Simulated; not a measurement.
# La2O3: the cost of one run

Computed with the Python package of the program. Level of theory: DFT LDA, plane waves, PAW.

### 1 The structure

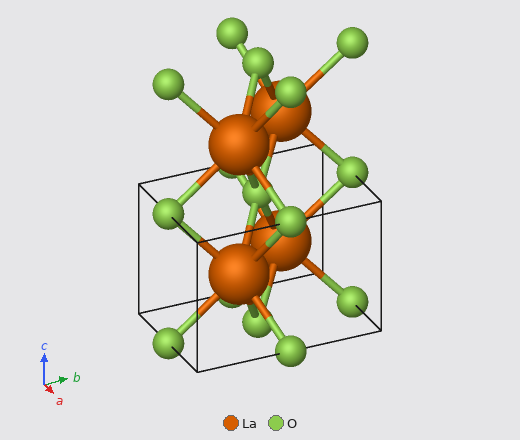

The structure that the script starts from, seen slightly off an axis (lanthanum orange, oxygen green). 1×1×2 cells are drawn. Atoms on cell faces are repeated.

No structure file is read: the coordinates are typed or built in the script.

### 2 The script

eos_la2o3.py reads:

```python
import logging
import sys
import warnings

import dft as az
import numpy as np
from scipy.optimize import curve_fit

logging.basicConfig(stream=sys.stdout, format="%(name)s: %(message)s")
log = logging.getLogger("dft_job")
log.setLevel(logging.INFO)

VECTORS = np.array([
    [6.26678, 0.0, 0.0],
    [-3.13339, 5.427191, 0.0],
    [0.0, 0.0, 3.299766],
])
SITES = [
    ("La", [1 / 3, 2 / 3, 0.5]),
    ("La", [2 / 3, 1 / 3, 0.5]),
    ("O", [0.491986, 0.491986, 0.0]),
    ("O", [0.0, 0.508014, 0.0]),
    ("O", [0.508014, 0.0, 0.0]),
]


def on_lattice(cell):
    crystal = az.Crystal(lattice=az.Lattice.of(cell))
    for symbol, position in SITES:
        crystal = crystal.atom(symbol, position)
    return crystal

def vinet(v, e0, v0, b0, b1):
    eta = (v / v0) ** (1 / 3)
    return e0 + 2 * b0 * v0 / (b1 - 1) ** 2 * (2 - (5 + 3 * b1 * (eta - 1) - 3 * eta) * np.exp(-1.5 * (b1 - 1) * (eta - 1)))

warnings.simplefilter("ignore", az.DeckWarning)

volumes, energies = [], []
for scale in np.linspace(0.95, 1.07, 5):
    cell = VECTORS * scale ** (1 / 3)
    calculation = (
        on_lattice(cell).calculation()
        .occupations(az.OccupationsMethod.FIXED)
        .basis(550)
        .functional(az.Functional.LDA)
        .kpoints(6, 6, 6)
    )
    data = calculation.run(threads=1, backend="cpu").report
    volumes.append(abs(np.linalg.det(cell)) / len(SITES))
    energies.append(data["free_energy_ev"] / len(SITES))
    log.info(f"V = {volumes[-1]:8.4f} A^3/atom  F = {energies[-1]:.5f} eV/atom")

guess = (min(energies), volumes[int(np.argmin(energies))], 0.5, 4.5)
(e0, v0, b0, b1), _ = curve_fit(vinet, np.array(volumes), np.array(energies), p0=guess, maxfev=20000)
log.info(f"Vinet fit: V0 = {v0:.4f} A^3/atom, B0 = {160.21766 * b0:.1f} GPa, B1 = {b1:.2f}")
print("largest residual", round(1000 * float(np.abs(vinet(np.array(volumes), e0, v0, b0, b1) - energies).max()), 3), "meV/atom")
```

### 3 The run

The run is started by

```bash
python eos_la2o3.py
```

What time and memory should one allow on 1 thread of Arm Neoverse V1, shared host?

About 60 s, with a peak of 0.5 GiB.
